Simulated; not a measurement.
# Ge on a Ga site in Ga2O3

A defect calculation: Ge on a Ga site in Ga2O3, supercell of 40 sites.

Computed with an electronic-structure code (DFT PBE, scalar-relativistic, plane waves, PAW, unless a step's input says otherwise).

### 1 The starting structure

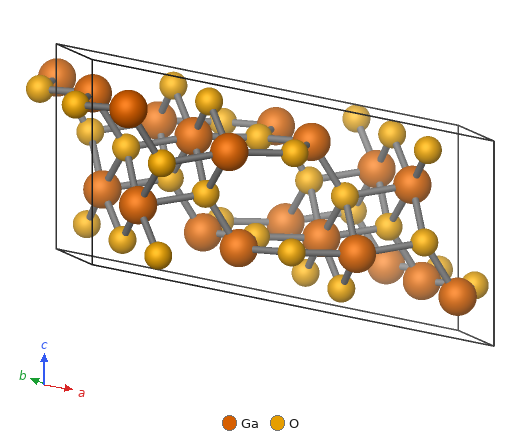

Start, viewed slightly off an axis; gallium orange, oxygen amber. 1×2×1 cells are drawn. The cell drawn here is the conventional one.

Coordinates:

```xyz
10
Lattice="6.1402 -1.5238 0.0000 6.1402 1.5238 0.0000 -1.3841 0.0000 5.6503" Properties=species:S:1:pos:R:3 pbc="T T T"
Ga    3.2411    0.0000    3.8720
Ga    7.6552    0.0000    1.7783
Ga   10.8854    0.0000    1.1595
Ga    0.0110    0.0000    4.4908
O     5.1547    0.0000    4.2001
O     5.7416    0.0000    1.4502
O     9.5468    0.0000    2.4679
O     1.3495    0.0000    3.1824
O     1.8691    0.0000    0.6168
O     9.0272    0.0000    5.0336
```

The structure comes from the Materials Project (structure only).

### 2 A first look at the start

The input, input.yaml:

```yaml
crystal:
  lattice:
    - [6.14023671, -1.52378368, 0.0]
    - [6.14023671, 1.52378368, 0.0]
    - [-1.38413089, 0.0, 5.65034886]
  atoms:
    - { symbol: Ga, position: [0.3411617, 0.3411617, 0.68526966] }
    - { symbol: Ga, position: [0.6588383, 0.6588383, 0.31473034] }
    - { symbol: Ga, position: [0.9095256, 0.9095256, 0.205214] }
    - { symbol: Ga, position: [0.0904744, 0.0904744, 0.794786] }
    - { symbol: O, position: [0.50353087, 0.50353087, 0.74333591] }
    - { symbol: O, position: [0.49646913, 0.49646913, 0.25666409] }
    - { symbol: O, position: [0.82662894, 0.82662894, 0.43676984] }
    - { symbol: O, position: [0.17337106, 0.17337106, 0.56323016] }
    - { symbol: O, position: [0.16450498, 0.16450498, 0.10915408] }
    - { symbol: O, position: [0.83549502, 0.83549502, 0.89084592] }
basis:
  ecutwfc: 420
kpoints:
  mp_grid: { grid: [6, 6, 4] }
hamiltonian:
  xc: pbe
scf:
  occupations: { method: gaussian, width: 0.1 }
output:
  forces: true
  stress: true
  eigenvalues: true
```

On the command line:

```sh
$ dft run input.yaml --threads 4 --pin off --max-ram 8192MiB --backend cpu --events-out ev --progress --plain --runs-dir out
```

What it wrote:

```text
Warning: RAYON_NUM_THREADS=4 ignored (pool sized by the plan → 4); use --threads N
basis.fft_grid_basis auto: the FFT boxes are laid along the combinations [[1, -1, 0], [0, 1, 0], [0, 0, 1]] of the cell's own vectors, 3.048, 6.326 and 5.817 Å long. The dense box has 24×45×40 points. Along the cell's own vectors, as sized, it would have 45×45×40, 1.88 times as many. Of the 4 symmetry operations that the crystal satisfies within crystal.symmetry.tolerance (time reversal apart; of a slab, those that keep its plane) the dense box along the cell's own vectors carries 4, and the one as laid loses 2 of those. basis.fft_grid_basis: typed keeps the cell's own vectors: state it where this run's energies or levels are differenced outside the engine with another run's, or held beside a run that keeps those vectors.
Engine: dft, aarch64-unknown-linux-gnu
Pseudopotentials: kind: paw
Pseudopotential: Ga, paw, valence charge 13, recommended cutoff 420 eV (normal), Ga.paw
Pseudopotential: O, paw, valence charge 6, recommended cutoff 420 eV (normal), O.paw
Functional definition: PBE
  parameter kappa = 0.804
  parameter beta = 0.06672455060314922
  exchange = pbe_x(kappa = kappa, mu = beta*pi^2/3)
  correlation = pbe_c(beta = beta)
Crystal: 10 atoms, lattice volume = 105.734 Å³
Basis set: ecut = 420 eV, 2047 PW (Γ), FFT grids on a1−a2, a2, a3, exchange–correlation on 48×90×80 points (8 copies of the dense FFT grid, shifted against one another)
Bands: 54, of which v1, the nominal top of the filled ones, is band 44 counted from 1 (43 counted from 0)
Symmetry: 4 space group operations
Space group: C2/m (ITA 12), of the structure as read, at distance tolerance 4.7e-5 Å
k-points: 47 of 144
Non-local potential: Ga, projectors of the file, l = 0: 2, l = 1: 2, l = 2: 3, l = 3: 1
Non-local potential: O, projectors of the file, l = 0: 2, l = 1: 2, l = 2: 1
PAW form: soft (Blöchl's): semilocal exchange-correlation on the pseudo side does not see the compensation charge
PAW one-centre angular grid: Ga, 590 points (default); XC on 64 Gauss nodes
PAW one-centre angular grid: O, 110 points (default); XC on 64 Gauss nodes
Initial density: superposition of atomic densities (neutral atoms: chi_scale 0, normalization atom), corrected by the library's trained network
Initial wavefunctions: pseudopotential atomic-orbital guess
Functional: x = pbe(κ = 0.804, μ = 0.2195149727645171), c = pbe(β = 0.06672455060314922)
SCF iter   1: F=—  HF=-18540.038535 eV  |F-HF|=—  |Δ(HF+E_count)|=         —  Δρ=1.11e-3  dr2=4.15e-4  ethr=1.77e-3  ⟨swp⟩=5.8  Hψ=9217  notcnv=0  defer=23
preconditioner: auto → Resta (q_TF=auto, 2.646 Å⁻¹)  ε∞=4.7  [insulator: Δε(μ)=2.312 eV  Ē_g=17.728 eV  σ=0.100 eV  W_gap=1.00  n_scr=34 (ndim 8)  ℏωp=33.9 eV  f_vac=0.015  D(μ)=0.00/eV (n_scr^D=0)  ε∞_Penn≈4.7]
SCF iter   2: F=—  HF=-18540.039563 eV  |F-HF|=—  |Δ(HF+E_count)|=   1.03e-3  Δρ=5.88e-4  dr2=1.32e-4  ethr=4.72e-7  ⟨swp⟩=2.8  Hψ=5260  notcnv=0  defer=36
SCF iter   3: F=—  HF=-18540.040007 eV  |F-HF|=—  |Δ(HF+E_count)|=   4.44e-4  Δρ=2.16e-4  dr2=3.54e-5  ethr=1.50e-7  ⟨swp⟩=2.0  Hψ=4416  notcnv=0  defer=1
automatic band count: iteration 3 solves 52 bands in place of 54: the levels show a gap, and the empty bands left out lie too high to hold charge; the band table lists the bands solved (type scf.n_extra_bands for more)
SCF iter   4: F=—  HF=-18540.040112 eV  |F-HF|=—  |Δ(HF+E_count)|=   1.04e-4  Δρ=6.15e-5  dr2=3.55e-6  ethr=4.02e-8  ⟨swp⟩=2.0  Hψ=4134  notcnv=0  defer=1
SCF iter   5: F=—  HF=-18540.040115 eV  |F-HF|=—  |Δ(HF+E_count)|=   2.70e-6  Δρ=2.75e-5  dr2=7.96e-7  ethr=4.03e-9  ⟨swp⟩=2.0  Hψ=3410  notcnv=0  defer=1
SCF iter   6: F=—  HF=-18540.040115 eV  |F-HF|=—  |Δ(HF+E_count)|=   4.24e-7  Δρ=1.49e-5  dr2=1.76e-7  ethr=9.04e-10  ⟨swp⟩=2.0  Hψ=4381  notcnv=0  defer=1
SCF iter   7: F=-18540.040115 eV  HF=-18540.040115 eV  |F-HF|=7.93e-9  |Δ(HF+E_count)|=   3.27e-8  Δρ=3.86e-6  dr2=1.00e-8  ethr=1.14e-10  ⟨swp⟩=6.7  Hψ=9425  notcnv=0
SCF 1 converged in 7 iterations: F = -18540.040115 eV  dr2 = 1.00e-8
SCF converged after 7 iterations
Free energy (F): -18540.040115 eV
Harris-Foulkes:  -18540.040115 eV  (|F-HF|=7.93e-9)
Internal energy: -18540.040115 eV  (E = F + TS)
E sigma→0 (E₀):  -18540.040115 eV
Fermi energy:    9.211587 eV
--- Per-component energies (eV) ---
  E_band       = -104.065894
  E_kinetic    = 1520.483755
  E_local      = -9133.621480  (includes V_loc(G=0)·N_el)
  E_nonlocal   = 2021.305304
  E_hartree    = 4100.831434
  E_xc         = -712.651449
  E_vxc        = -790.451083  (∫ρ·V_xc dr)
  E_paw        = -8942.494920  (= ΣΔE_a)
  E_vpaw       = -1923.461539  (= ΣTr[D̂ρ^β])
  E_aug_tail   = 0.014347  (compensation charges beyond the density's cutoff)
  E_ewald      = -7393.907106
  E_smearing   = -0.000000  (= −TS)
  E_closure    = -0.000000  (closes the sum)
  Σ components = -18540.040115   (vs F -18540.040115, Δ=0.00e0)
--- Forces (eV/Å), atoms counted from 1 ---
  atom   1  Ga     0.02825261    -0.00000000     0.04805172
  atom   2  Ga    -0.02825261     0.00000000    -0.04805172
  atom   3  Ga     0.02058811     0.00000000    -0.01977866
  atom   4  Ga    -0.02058811    -0.00000000     0.01977866
  atom   5  O     -0.00444886     0.00000000    -0.02235576
  atom   6  O      0.00444886     0.00000000     0.02235576
  atom   7  O      0.01187639    -0.00000000     0.01612994
  atom   8  O     -0.01187639     0.00000000    -0.01612994
  atom   9  O      0.15170127    -0.00000000     0.01430717
  atom  10  O     -0.15170127     0.00000000    -0.01430717
  max |Σ_I F_I| component: 3.47e-18 eV/Å
--- Stress (GPa, compression-positive) ---
        6.644928       0.000000       0.120243
        0.000000       6.993935      -0.000000
        0.120240      -0.000000       6.588073
  P = ⅓ Tr σ = 6.7423 GPa (67.423 kbar)
--- Band table (eV; the first three rows and the last of 47) ---
  k-point 0: bands = ["-10.8062", "-9.6458", "-9.6335", "-9.5342", "-9.0629", "-9.0476", "-4.9003", "-4.8631", "-4.8580", "-4.8087", "-4.6921", "-4.6873", "-4.6757", "-4.6699", "-4.6154", "-4.4893", "-4.4859", "-4.4793", "-4.4469", "-4.4396", "-4.4179", "-4.4117", "-4.3627", "-4.2699", "-4.1201", "-4.0728", "1.0832", "2.1503", "3.3077", "3.9166", "4.5706", "5.4349", "5.5053", "5.8541", "6.0815", "6.1991", "6.4275", "6.4722", "7.1126", "7.3712", "7.3736", "7.5772", "7.7739", "8.0419", "10.3674", "13.6835", "14.7260", "14.7621", "15.8062", "16.7347", "17.3708", "17.4962"]
  k-point 1: bands = ["-10.7018", "-9.8436", "-9.6381", "-9.4520", "-9.1259", "-9.0052", "-4.8836", "-4.8651", "-4.8596", "-4.8054", "-4.7762", "-4.7090", "-4.6711", "-4.6478", "-4.6074", "-4.5067", "-4.4999", "-4.4854", "-4.4849", "-4.4305", "-4.4159", "-4.3903", "-4.3609", "-4.2340", "-4.2238", "-3.8910", "1.3537", "2.4231", "3.0148", "3.9373", "4.7115", "5.4358", "5.6501", "5.7345", "6.0524", "6.0628", "6.2300", "6.4686", "6.8500", "7.1728", "7.3899", "7.4913", "7.6002", "7.7977", "11.3060", "13.8470", "14.4826", "14.9555", "15.6433", "16.5467", "17.3424", "17.8213"]
  k-point 2: bands = ["-10.5412", "-10.0637", "-9.6449", "-9.3929", "-9.1505", "-9.0093", "-4.8663", "-4.8617", "-4.8529", "-4.8402", "-4.7833", "-4.7733", "-4.6505", "-4.6167", "-4.6115", "-4.5312", "-4.5295", "-4.4983", "-4.4626", "-4.4558", "-4.4142", "-4.3595", "-4.3564", "-4.2784", "-4.1986", "-3.7916", "1.9672", "2.1922", "3.0524", "3.8040", "4.8427", "5.3724", "5.5390", "5.8303", "6.0447", "6.0576", "6.1616", "6.4933", "6.5449", "6.6535", "7.4045", "7.4194", "7.5571", "7.7617", "12.7350", "12.8824", "14.7037", "15.2069", "15.7902", "15.8612", "17.8818", "17.9425"]
  k-point 46: bands = ["-10.4118", "-9.9849", "-9.8134", "-9.4817", "-9.2187", "-8.9402", "-4.8816", "-4.8712", "-4.8697", "-4.8529", "-4.8020", "-4.7999", "-4.6765", "-4.6432", "-4.6183", "-4.6140", "-4.5312", "-4.5281", "-4.4806", "-4.4766", "-4.4123", "-4.3995", "-4.3577", "-4.3229", "-3.8218", "-3.6462", "2.3845", "2.6548", "2.8603", "3.4069", "4.4521", "4.9260", "5.1509", "5.3965", "5.6815", "5.9149", "6.2627", "6.8233", "7.1644", "7.3426", "7.4160", "7.4435", "7.4614", "8.0553", "13.1533", "13.2979", "14.2029", "14.5223", "15.0398", "15.6735", "17.7767", "18.2171"]
```

Wall time 3.3 s (4 threads of Arm Neoverse V2, shared host); peak memory 0.55 GiB.

The probe gives pressure 6.7 GPa, largest force 0.15 eV/Å, gap on this mesh 2.31 eV. By this gap the next run takes a mesh of 10×10×6 and a smearing of 0.02 eV.

(Continued in part 2 of 4.)
